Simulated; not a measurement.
# How the magnetic order of CrPbO₃ melts

CrPbO₃ in the cubic space group Pm3̄m, a = 4.011 Å. Classical Heisenberg spins (512 of them), simulated by Monte Carlo with exchange couplings computed with PBEsol with a Hubbard term (U − J = 3.5 eV on Cr, a chosen value on which the result depends).

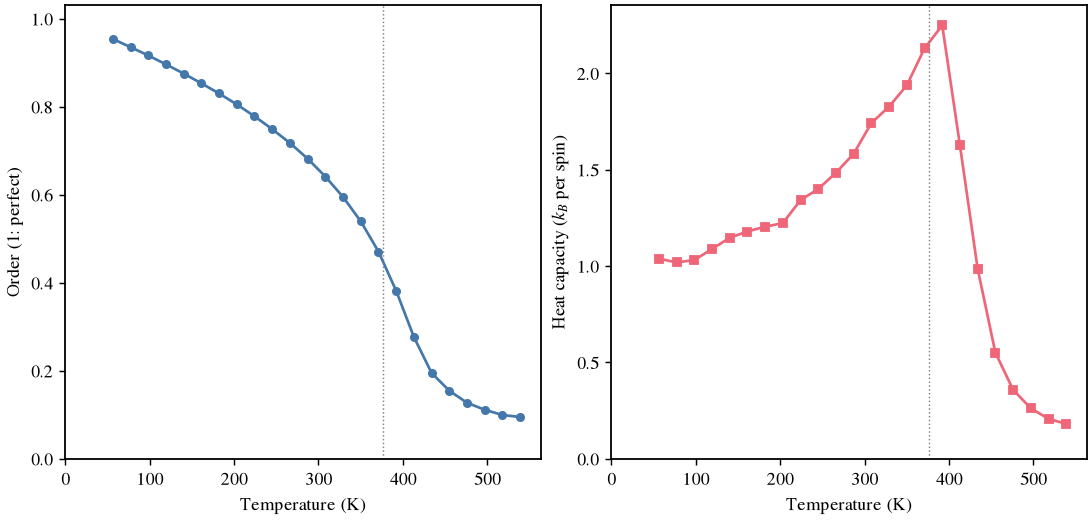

The heat capacity peaks near 377 K, where the ferromagnetic order breaks down. Mean-field theory with the same couplings puts the transition at 467 K, about 20 % higher, because it leaves out the fluctuations of neighbouring spins. Couplings and temperature belong to the order that was computed; the real material may order differently. Above the peak a little order remains because the simulated piece of crystal is finite, and the scatter of the points is statistical. Towards low temperature the heat capacity tends to one k_B per spin, not to zero: the spins are classical vectors.

Run time: 37 s on 4 threads of Intel Xeon Platinum 8375C at 2.90GHz (Ice Lake), shared host (SCF, exchange couplings and bands, from a saved state, PBEsol+U, spin-polarised, CrPbO3, 5 atoms, k-mesh 8×8×8, cutoff 420 eV). The earlier runs whose files it reads are not counted.
